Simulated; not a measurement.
**Run report: RhB, geometry relaxation**

RhB (Pm-3m, 2 atoms in the cell), computed with DFT r2SCAN, scalar-relativistic, plane waves, PAW, no spin polarisation.

The structure was made by swapping elements on the sites of another compound; it need not be a known phase. It belongs to a series of runs on one base structure; here: Be -> B, Pd -> Rh on all its sites, cell and atoms relaxed. Figures and captions count atoms from 1; the log counts them from 0 in places.

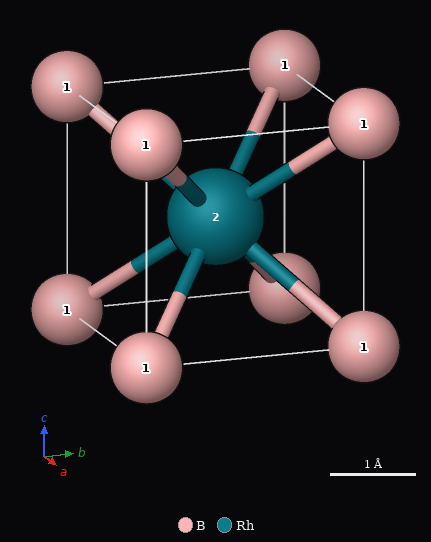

Figure 1. The starting structure (ball-and-stick view of the cell of the calculation, seen slightly off an axis; atoms are numbered from 1 in the order of the input). An atom can appear more than once, as a periodic image. Near neighbours in the periodic cell (some may lie outside the picture): B has 8 Rh at 2.37 Å; Rh has 8 B at 2.37 Å.

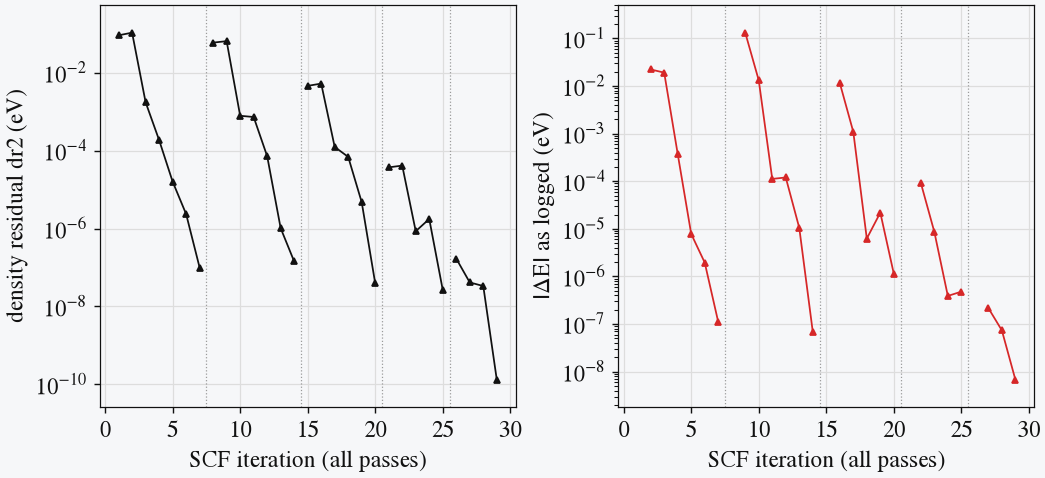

Figure 2. Convergence of the self-consistent field: density residual dr2 and size of the energy change against the SCF iteration. The dotted lines part the SCF passes of the relaxation: geometry steps, rejected trials and re-solves on a re-selected basis. The 5 passes take 4 to 7 iterations each, 29 in all.

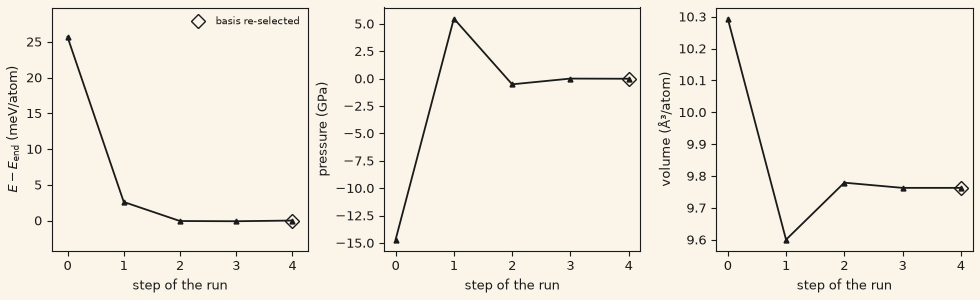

Figure 3. Progress of the relaxation, step by step (the first geometry is step 0 here and step 1 in the log).

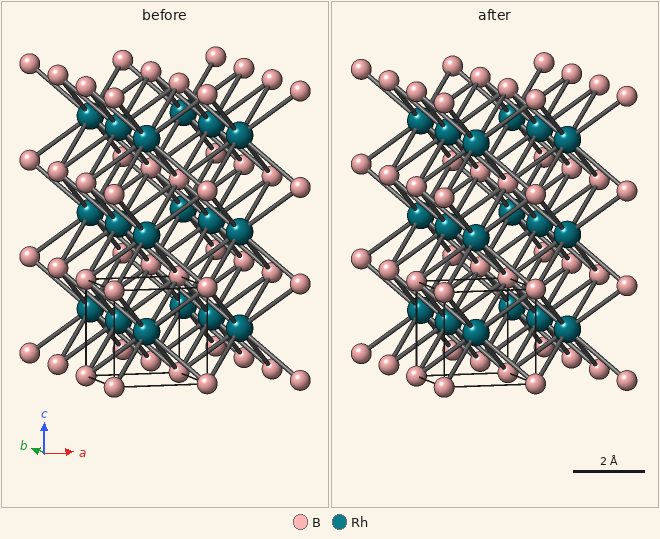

Figure 4. Before (left) and after (right) the relaxation, at one scale (ball-and-stick view of the cell of the calculation, repeated 2 × 3 × 3, seen slightly off an axis). The atoms keep their places relative to the cell (all moves are under 0.005 Å). The volume changes by −5.2 %, with a = b = c 2.741 → 2.693 Å (−1.8 %). Among the contacts that change: B1–Rh2 2.374 → 2.332 Å. The space group stays Pm-3m (No. 221). Over 3 geometry steps the energy falls by 25.8 meV per atom. All forces vanish by symmetry, so only the cell relaxes. Pressure: −14.70 GPa at the start and −0.02 GPa at the end. A last SCF at the same geometry on a re-selected plane-wave basis shifts the energy by +0.1 meV per atom. (Atoms are counted from 1 in the order of the input.)

These pictures come from the run below.

## Input file
```yaml
crystal:
  lattice:
    - [2.7407733086, 0.0, 0.0]
    - [0.0, 2.7407733086, 0.0]
    - [0.0, 0.0, 2.7407733086]
  atoms:
    - { symbol: B, position: [0.0, 0.0, 0.0] }
    - { symbol: Rh, position: [0.5, 0.5, 0.5] }
basis:
  ecutwfc: 500
kpoints:
  mp_grid: { grid: [8, 8, 8] }
hamiltonian:
  xc: r2scan
scf:
  occupations: { method: gaussian, width: 0.1 }
output:
  forces: true
  stress: true
  eigenvalues: true
relax:
  adjacent_minimum: "off"
  f_tol: 0.05
  max_steps: 60
  cell: { stress_tol: 0.5 }
```

Launched with:
```bash
dft run input.yaml --threads 1 --pin off --max-ram 2560MiB --backend cpu --events-out ev --progress --plain --runs-dir out
```

## The program's output
```
Engine: dft, aarch64-unknown-linux-gnu
Pseudopotentials: kind: paw
Pseudopotential: B, paw, valence charge 3, recommended cutoff 500 eV (meta_gga), B.paw
Pseudopotential: Rh, paw, valence charge 17, recommended cutoff 500 eV (meta_gga), Rh.paw
Functional definition: r2SCAN
  parameter k0 = 0.174
  parameter k1 = 0.065
  parameter a1 = 4.9479
  exchange = r2scan_x(k0 = k0, k1 = k1, a1 = a1)
  correlation = r2scan_c
Crystal: 2 atoms, lattice volume = 20.588 Å³
Basis set: ecut = 500 eV, 485 PW (Γ), exchange–correlation on 80×80×80 points (64 copies of the dense FFT grid, shifted against one another)
Bands: 14, of which v1, the nominal top of the filled ones, is band 10 counted from 1 (9 counted from 0)
Symmetry: 48 space group operations
Space group: Pm-3m (ITA 221), of the structure as read, at distance tolerance 2.7e-5 Å
k-points: 35 of 512
Non-local potential: B, projectors of the file, l = 0: 2, l = 1: 2, l = 2: 1
Non-local potential: Rh, projectors of the file, l = 0: 3, l = 1: 2, l = 2: 2, l = 3: 1
PAW form: soft (Blöchl's): semilocal exchange-correlation on the pseudo side does not see the compensation charge
PAW frozen core: B, regenerated for the run's functional (the file was generated under x = pbe(κ = 0.804, μ = 0.2195149727645171), c = pbe(β = 0.06672455060314922))
PAW frozen core: Rh, regenerated for the run's functional (the file was generated under x = pbe(κ = 0.804, μ = 0.2195149727645171), c = pbe(β = 0.06672455060314922))
PAW one-centre angular grid: B, 302 points (default); XC on 160 Gauss nodes
PAW one-centre angular grid: Rh, 590 points (default); XC on 160 Gauss nodes
Initial density: superposition of atomic densities (neutral atoms: chi_scale 0, normalization atom), corrected by the library's trained network
Initial wavefunctions: pseudopotential atomic-orbital guess
Functional: x = r2scan, c = r2scan; τ floored in thin density (d = 2e-4 eV/Å³)
SCF iter   1: F=—  HF=-6571.727228 eV  |F-HF|=—  |Δ(HF+E_count)|=         —  Δρ=1.87e-2  dr2=9.07e-2  dr2_τ=4.56e-2  ethr=1.77e-3  ⟨swp⟩=4.8  Hψ=2398  notcnv=0
preconditioner: auto → none  [insulator: Δε(μ)=0.150 eV  Ē_g=10.249 eV  σ=0.100 eV  W_gap=0.66  n_scr=6 (ndim 8)  ℏωp=28.3 eV  f_vac=0.000  D(μ)=0.37/eV (n_scr^D=0)  ε∞_Penn≈8.7]
SCF iter   2: F=—  HF=-6571.749516 eV  |F-HF|=—  |Δ(HF+E_count)|=   2.23e-2  Δρ=2.11e-2  dr2=1.06e-1  dr2_τ=1.22e-2  ethr=4.53e-4  ⟨swp⟩=2.4  Hψ=1051  notcnv=0
SCF iter   3: F=—  HF=-6571.730391 eV  |F-HF|=—  |Δ(HF+E_count)|=   1.91e-2  Δρ=5.53e-3  dr2=1.74e-3  dr2_τ=1.53e-4  ethr=4.53e-4  ⟨swp⟩=2.3  Hψ=771  notcnv=0
SCF iter   4: F=—  HF=-6571.730766 eV  |F-HF|=—  |Δ(HF+E_count)|=   3.75e-4  Δρ=8.88e-4  dr2=1.86e-4  dr2_τ=1.54e-5  ethr=8.71e-6  ⟨swp⟩=2.8  Hψ=992  notcnv=0
SCF iter   5: F=—  HF=-6571.730758 eV  |F-HF|=—  |Δ(HF+E_count)|=   7.81e-6  Δρ=3.68e-4  dr2=1.60e-5  dr2_τ=1.77e-6  ethr=9.30e-7  ⟨swp⟩=2.2  Hψ=658  notcnv=0
SCF iter   6: F=—  HF=-6571.730760 eV  |F-HF|=—  |Δ(HF+E_count)|=   1.96e-6  Δρ=1.29e-4  dr2=2.35e-6  dr2_τ=7.65e-8  ethr=8.02e-8  ⟨swp⟩=1.7  Hψ=615  notcnv=0
SCF iter   7: F=-6571.730760 eV  HF=-6571.730761 eV  |F-HF|=5.86e-8  |Δ(HF+E_count)|=   1.11e-7  Δρ=2.27e-5  dr2=9.93e-8  dr2_τ=1.69e-9  ethr=5.00e-10  ⟨swp⟩=3.3  Hψ=1969  notcnv=0
SCF 1 converged in 7 iterations: F = -6571.730760 eV  dr2 = 9.93e-8
  greatest PAW one-centre occupation: 1.000 electrons in one spin orbital (limit 2), on the Rh atom at site 1 (counted from 0), in its partial waves of l = 1
relax step   1: F+E_penalty+E_count = -6571.73076046 eV  Δ(F+E_penalty+E_count) = +0.000e0 eV  max|allowed force component| = 2.948e-29 eV/Å  Δτ_max = 0.0000 Å  P = -14.700 GPa  Ω = 20.588 Å³  (7 SCF iters, dr2 threshold 1.00e-7 eV, accepted)
Crystal: 2 atoms, lattice volume = 19.200 Å³
Basis set: ecut = 500 eV, 461 PW (Γ), exchange–correlation on 80×80×80 points (64 copies of the dense FFT grid, shifted against one another)
Initial density: handed on by an earlier stage of this run
Initial wavefunctions: those handed on with the density
iter 1 solved again at ethr=2.93e-4 eV; its pass at ethr=3.10e-3 eV (dr2=5.86e-2 eV) is discarded
SCF iter   1: F=—  HF=-6571.657789 eV  |F-HF|=—  |Δ(HF+E_count)|=         —  Δρ=1.48e-2  dr2=5.89e-2  dr2_τ=1.46e-1  ethr=2.93e-4  ⟨swp⟩=1.0  Hψ=3105  notcnv=0
preconditioner: auto → none  [metal: Δε(μ)=0.062 eV  Ē_g=10.856 eV  σ=0.100 eV  W_gap=0.33  n_scr=6 (ndim 8)  ℏωp=29.4 eV  f_vac=0.000  D(μ)=0.80/eV (n_scr^D=6)]
SCF iter   2: F=—  HF=-6571.790098 eV  |F-HF|=—  |Δ(HF+E_count)|=   1.32e-1  Δρ=1.72e-2  dr2=6.42e-2  dr2_τ=7.20e-3  ethr=2.93e-4  ⟨swp⟩=2.0  Hψ=948  notcnv=0
SCF iter   3: F=—  HF=-6571.776919 eV  |F-HF|=—  |Δ(HF+E_count)|=   1.32e-2  Δρ=2.80e-3  dr2=7.81e-4  dr2_τ=7.63e-5  ethr=2.93e-4  ⟨swp⟩=2.1  Hψ=823  notcnv=0
SCF iter   4: F=—  HF=-6571.777031 eV  |F-HF|=—  |Δ(HF+E_count)|=   1.12e-4  Δρ=2.40e-3  dr2=7.27e-4  dr2_τ=3.80e-5  ethr=3.91e-6  ⟨swp⟩=2.0  Hψ=899  notcnv=0
SCF iter   5: F=—  HF=-6571.776911 eV  |F-HF|=—  |Δ(HF+E_count)|=   1.20e-4  Δρ=7.41e-4  dr2=7.19e-5  dr2_τ=2.30e-6  ethr=3.64e-6  ⟨swp⟩=2.0  Hψ=821  notcnv=0
SCF iter   6: F=—  HF=-6571.776900 eV  |F-HF|=—  |Δ(HF+E_count)|=   1.05e-5  Δρ=8.82e-5  dr2=1.02e-6  dr2_τ=1.72e-7  ethr=3.59e-7  ⟨swp⟩=3.0  Hψ=891  notcnv=0
SCF iter   7: F=-6571.776900 eV  HF=-6571.776900 eV  |F-HF|=1.60e-8  |Δ(HF+E_count)|=   6.91e-8  Δρ=3.49e-5  dr2=1.43e-7  dr2_τ=6.03e-9  ethr=1.00e-9  ⟨swp⟩=5.0  Hψ=2266  notcnv=0
SCF 2 converged in 7 iterations: F = -6571.776900 eV  dr2 = 1.43e-7
  greatest PAW one-centre occupation: 1.001 electrons in one spin orbital (limit 2), on the Rh atom at site 1 (counted from 0), in its partial waves of l = 1
relax step   2: F+E_penalty+E_count = -6571.77690008 eV  Δ(F+E_penalty+E_count) = -4.614e-2 eV  max|allowed force component| = 2.038e-30 eV/Å  Δτ_max = 0.0000 Å  P = +5.474 GPa  Ω = 19.200 Å³  energy of the carried Pulay correction = +3.221e-4 eV  (7 SCF iters, dr2 threshold 2.00e-7 eV, accepted)
Crystal: 2 atoms, lattice volume = 19.558 Å³
iter 1 solved again at ethr=2.17e-5 eV; its pass at ethr=3.10e-3 eV (dr2=4.34e-3 eV) is discarded
SCF iter   1: F=—  HF=-6571.771778 eV  |F-HF|=—  |Δ(HF+E_count)|=         —  Δρ=4.09e-3  dr2=4.58e-3  dr2_τ=1.08e-2  ethr=2.17e-5  ⟨swp⟩=1.0  Hψ=3057  notcnv=0
preconditioner: auto → none  [insulator: Δε(μ)=0.124 eV  Ē_g=10.667 eV  σ=0.100 eV  W_gap=0.56  n_scr=6 (ndim 8)  ℏωp=29.1 eV  f_vac=0.000  D(μ)=0.41/eV (n_scr^D=0)  ε∞_Penn≈8.4]
SCF iter   2: F=—  HF=-6571.783334 eV  |F-HF|=—  |Δ(HF+E_count)|=   1.16e-2  Δρ=4.92e-3  dr2=5.23e-3  dr2_τ=5.90e-4  ethr=2.17e-5  ⟨swp⟩=2.0  Hψ=847  notcnv=0
SCF iter   3: F=—  HF=-6571.782243 eV  |F-HF|=—  |Δ(HF+E_count)|=   1.09e-3  Δρ=1.04e-3  dr2=1.24e-4  dr2_τ=9.81e-6  ethr=2.17e-5  ⟨swp⟩=2.5  Hψ=667  notcnv=0
SCF iter   4: F=—  HF=-6571.782249 eV  |F-HF|=—  |Δ(HF+E_count)|=   6.25e-6  Δρ=7.13e-4  dr2=6.88e-5  dr2_τ=6.47e-6  ethr=6.18e-7  ⟨swp⟩=2.0  Hψ=843  notcnv=0
SCF iter   5: F=—  HF=-6571.782227 eV  |F-HF|=—  |Δ(HF+E_count)|=   2.19e-5  Δρ=1.85e-4  dr2=4.73e-6  dr2_τ=1.94e-7  ethr=3.44e-7  ⟨swp⟩=2.1  Hψ=843  notcnv=0
SCF iter   6: F=-6571.782226 eV  HF=-6571.782226 eV  |F-HF|=9.57e-9  |Δ(HF+E_count)|=   1.14e-6  Δρ=1.66e-5  dr2=3.92e-8  dr2_τ=9.01e-9  ethr=1.00e-9  ⟨swp⟩=3.1  Hψ=2157  notcnv=0
SCF 3 converged in 6 iterations: F = -6571.782226 eV  dr2 = 3.92e-8
relax step   3: F+E_penalty+E_count = -6571.78222626 eV  Δ(F+E_penalty+E_count) = -5.326e-3 eV  max|allowed force component| = 6.278e-30 eV/Å  Δτ_max = 0.0000 Å  P = -0.525 GPa  Ω = 19.558 Å³  energy of the carried Pulay correction = +2.369e-4 eV  (6 SCF iters, dr2 threshold 2.00e-7 eV, accepted)
Crystal: 2 atoms, lattice volume = 19.525 Å³
iter 1 solved again at ethr=1.80e-7 eV; its pass at ethr=3.10e-3 eV (dr2=3.59e-5 eV) is discarded
SCF iter   1: F=—  HF=-6571.782204 eV  |F-HF|=—  |Δ(HF+E_count)|=         —  Δρ=3.65e-4  dr2=3.71e-5  dr2_τ=8.75e-5  ethr=1.80e-7  ⟨swp⟩=2.3  Hψ=2923  notcnv=0
preconditioner: auto → none  [insulator: Δε(μ)=0.114 eV  Ē_g=10.688 eV  σ=0.100 eV  W_gap=0.53  n_scr=6 (ndim 8)  ℏωp=29.1 eV  f_vac=0.000  D(μ)=0.45/eV (n_scr^D=0)  ε∞_Penn≈8.4]
SCF iter   2: F=—  HF=-6571.782297 eV  |F-HF|=—  |Δ(HF+E_count)|=   9.22e-5  Δρ=4.37e-4  dr2=4.12e-5  dr2_τ=4.65e-6  ethr=1.80e-7  ⟨swp⟩=2.0  Hψ=812  notcnv=0
SCF iter   3: F=—  HF=-6571.782288 eV  |F-HF|=—  |Δ(HF+E_count)|=   8.64e-6  Δρ=8.69e-5  dr2=8.53e-7  dr2_τ=7.12e-8  ethr=1.80e-7  ⟨swp⟩=2.5  Hψ=664  notcnv=0
SCF iter   4: F=—  HF=-6571.782288 eV  |F-HF|=—  |Δ(HF+E_count)|=   3.90e-7  Δρ=1.16e-4  dr2=1.76e-6  dr2_τ=1.05e-7  ethr=1.00e-9  ⟨swp⟩=6.0  Hψ=2394  notcnv=0
SCF iter   5: F=-6571.782288 eV  HF=-6571.782288 eV  |F-HF|=1.00e-8  |Δ(HF+E_count)|=   4.80e-7  Δρ=1.40e-5  dr2=2.66e-8  dr2_τ=1.66e-9  ethr=1.00e-9  ⟨swp⟩=2.9  Hψ=1968  notcnv=0
SCF 4 converged in 5 iterations: F = -6571.782288 eV  dr2 = 2.66e-8
relax step   4: F+E_penalty+E_count = -6571.78228782 eV  Δ(F+E_penalty+E_count) = -6.156e-5 eV  max|allowed force component| = 7.330e-30 eV/Å  Δτ_max = 0.0000 Å  P = -0.003 GPa  Ω = 19.525 Å³  energy of the carried Pulay correction = +2.447e-4 eV  (5 SCF iters, dr2 threshold 2.00e-7 eV, accepted)
Initial wavefunctions: pseudopotential atomic-orbital guess (no wavefunctions were taken with the density)
iter 1 solved again at ethr=4.21e-9 eV; its pass at ethr=3.10e-3 eV (dr2=8.43e-7 eV) is discarded
SCF iter   1: F=—  HF=-6571.782093 eV  |F-HF|=—  |Δ(HF+E_count)|=         —  Δρ=8.34e-5  dr2=1.69e-7  dr2_τ=1.48e-6  ethr=4.21e-9  ⟨swp⟩=3.9  Hψ=4067  notcnv=0
preconditioner: auto → none  [insulator: Δε(μ)=0.115 eV  Ē_g=10.688 eV  σ=0.100 eV  W_gap=0.53  n_scr=6 (ndim 8)  ℏωp=29.1 eV  f_vac=0.000  D(μ)=0.45/eV (n_scr^D=0)  ε∞_Penn≈8.4]
SCF iter   2: F=—  HF=-6571.782094 eV  |F-HF|=—  |Δ(HF+E_count)|=   2.17e-7  Δρ=4.07e-5  dr2=4.14e-8  dr2_τ=2.97e-8  ethr=8.47e-10  ⟨swp⟩=2.1  Hψ=831  notcnv=0
SCF iter   3: F=—  HF=-6571.782094 eV  |F-HF|=—  |Δ(HF+E_count)|=   7.38e-8  Δρ=1.20e-5  dr2=3.35e-8  dr2_τ=2.62e-9  ethr=2.07e-10  ⟨swp⟩=2.0  Hψ=703  notcnv=0
SCF iter   4: F=-6571.782094 eV  HF=-6571.782094 eV  |F-HF|=3.64e-10  |Δ(HF+E_count)|=   6.82e-9  Δρ=1.67e-6  dr2=1.33e-10  dr2_τ=5.78e-11  ethr=1.00e-11  ⟨swp⟩=3.1  Hψ=1901  notcnv=0
SCF 5 converged in 4 iterations: F = -6571.782094 eV  dr2 = 1.33e-10
relax step   5: F+E_penalty+E_count = -6571.78209365 eV  Δ(F+E_penalty+E_count) = +1.942e-4 eV  max|allowed force component| = 7.231e-30 eV/Å  Δτ_max = 0.0000 Å  P = -0.018 GPa  Ω = 19.525 Å³  stress off target by 1.76e-2 GPa  SCF on the basis re-selected at this cell (its energy is not comparable with the rows above)  (4 SCF iters)
basis re-selected at this cell: Δ(F+E_penalty+E_count) = +1.942e-4 eV, ΔP = -0.015 GPa vs the last step (what re-selecting the basis moved, of the pressure what is left beyond the Pulay correction that the steps carried, after the strain that the cell walked since its last selection, with what the two solves' SCF thresholds leave and, on support functions, any second-order correction that the steps lacked; it is no measure of the basis error at this ecutwfc). This SCF's stress stands 1.76e-2 GPa from its target on what of the cell is left free (relax.cell.stress_tol is 5.00e-1 GPa) and its largest allowed force component is 7.23e-30 eV/Å (relax.f_tol is 5.00e-2 eV/Å): within both
SCF converged after 4 iterations
Free energy (F): -6571.782094 eV
Harris-Foulkes:  -6571.782094 eV  (|F-HF|=3.64e-10)
Internal energy: -6571.779854 eV  (E = F + TS)
E sigma→0 (E₀):  -6571.780974 eV
Entropy (-TS):   -0.002240 eV (-1.120 meV/atom)
Fermi energy:    20.965986 eV
--- Per-component energies (eV) ---
  E_band       = -106.933675
  E_kinetic    = 620.780737
  E_local      = -1809.168243  (includes V_loc(G=0)·N_el)
  E_nonlocal   = 366.229243
  E_hartree    = 662.972833
  E_xc         = -248.451923
  E_vxc        = -356.481617  (∫ρ·V_xc dr)
  E_paw        = -3684.347716  (= ΣΔE_a)
  E_vpaw       = -277.818213  (= ΣTr[D̂ρ^β])
  E_aug_tail   = 0.000683  (compensation charges beyond the density's cutoff)
  E_vtau       = 23.578380  (kinetic-family band-sum trace: ∫τ·v_τ [+ j·A + Jᵃ·Aᵃ] dr)
  E_ewald      = -2479.407067
  E_core_change = -0.388401  (= ΣΔE_core)
  E_smearing   = -0.002240  (= −TS)
  E_closure    = 0.000000  (closes the sum)
  Σ components = -6571.782094   (vs F -6571.782094, Δ=0.00e0)
--- Forces (eV/Å), atoms counted from 1 ---
  atom   1  B     -0.00000000    -0.00000000     0.00000000
  atom   2  Rh    -0.00000000     0.00000000     0.00000000
  max |Σ_I F_I| component: 1.50e-29 eV/Å
--- Stress (GPa, compression-positive) ---
       -0.017579       0.000000       0.000000
        0.000000      -0.017579      -0.000000
        0.000000      -0.000000      -0.017579
  P = ⅓ Tr σ = -0.0176 GPa (-0.176 kbar)
--- Band table (eV; the first three rows and the last of 35) ---
  k-point 0: bands = ["-61.2037", "-28.1096", "-28.1096", "-28.1096", "6.9191", "14.3496", "14.3496", "19.1611", "19.1611", "19.1611", "23.1316", "23.1316", "23.1316", "34.6300"]
  k-point 1: bands = ["-61.1974", "-28.1756", "-28.1036", "-28.1036", "7.2728", "14.4530", "14.4657", "18.4822", "18.4822", "19.1965", "22.3644", "24.0193", "24.0193", "34.8845"]
  k-point 2: bands = ["-61.1823", "-28.3330", "-28.0891", "-28.0891", "8.2721", "14.3884", "14.7148", "17.3663", "17.3663", "19.2831", "21.2658", "25.7565", "25.7565", "33.7567"]
  k-point 34: bands = ["-61.0785", "-28.4355", "-28.4355", "-28.4355", "12.2391", "12.2391", "12.2391", "18.1240", "20.8578", "20.8578", "27.0128", "27.0128", "27.0128", "27.4028"]
--- Relaxed structure (4 steps of the walk, 4 accepted, 1 SCFs on fresh bases) ---
  F+E_penalty+E_count = -6571.78209365 eV   max|allowed force component| = 7.231e-30 eV/Å   (the final SCF, on the basis selected at the relaxed cell)
  cell:  # Å, volume = 19.5254 Å³
    - [2.6927739950722622, -6.219148778750449e-34, -9.669773262444244e-34]
    - [-5.57717213062137e-34, 2.6927739950722622, 0.0]
    - [8.305572885169955e-34, 0.0, 2.6927739950722622]
  atoms:
    - { symbol: B, position: [-4.6846387923781974e-35, 9.515672547015677e-36, 2.9278992452355415e-36] }
    - { symbol: Rh, position: [0.5, 0.5, 0.5] }
```

## Trajectory as extended XYZ (Å, eV, eV/Å), 5 frames, from step=1 to step=5
```
2
Lattice="2.7408 0.0000 0.0000 0.0000 2.7408 0.0000 0.0000 0.0000 2.7408" Properties=species:S:1:pos:R:3:forces:R:3 step=1 energy=-6571.73076 pressure_GPa=-14.70
B     0.0000    0.0000    0.0000    0.0000   0.0000   0.0000
Rh    1.3704    1.3704    1.3704    0.0000   0.0000   0.0000
2
Lattice="2.6777 0.0000 0.0000 0.0000 2.6777 0.0000 0.0000 0.0000 2.6777" Properties=species:S:1:pos:R:3:forces:R:3 step=2 energy=-6571.77690 pressure_GPa=5.47
B     0.0000    0.0000    0.0000    0.0000   0.0000   0.0000
Rh    1.3389    1.3389    1.3389    0.0000   0.0000   0.0000
2
Lattice="2.6943 0.0000 0.0000 0.0000 2.6943 0.0000 0.0000 0.0000 2.6943" Properties=species:S:1:pos:R:3:forces:R:3 step=3 energy=-6571.78223 pressure_GPa=-0.53
B     0.0000    0.0000    0.0000    0.0000   0.0000   0.0000
Rh    1.3471    1.3471    1.3471    0.0000   0.0000   0.0000
2
Lattice="2.6928 0.0000 0.0000 0.0000 2.6928 0.0000 0.0000 0.0000 2.6928" Properties=species:S:1:pos:R:3:forces:R:3 step=4 energy=-6571.78229 pressure_GPa=-0.00
B     0.0000    0.0000    0.0000    0.0000   0.0000   0.0000
Rh    1.3464    1.3464    1.3464    0.0000   0.0000   0.0000
2
Lattice="2.6928 0.0000 0.0000 0.0000 2.6928 0.0000 0.0000 0.0000 2.6928" Properties=species:S:1:pos:R:3:forces:R:3 step=5 energy=-6571.78209 pressure_GPa=-0.02
B     0.0000    0.0000    0.0000    0.0000   0.0000   0.0000
Rh    1.3464    1.3464    1.3464    0.0000   0.0000   0.0000
```

## Results in brief

- outcome: converged
- space group (tolerance 0.01 Å): Pm-3m (221)
- electrons treated: 20
- free energy: −6571.7821 eV
- Fermi energy: 20.966 eV
- gap on the k-point mesh: none (metallic)
- pressure: −0.02 GPa
- final volume: 19.53 Å³
- largest force (length of the vector) at the end: under 0.001 eV/Å
- final cell: a = 2.693 Å, b = 2.693 Å, c = 2.693 Å, α = 90.00°, β = 90.00°, γ = 90.00°
- hardware: 1 thread of Arm Neoverse V1, 24 GiB of memory available, shared host
- wall time: 8.7 s
- peak memory: 0.32 GiB
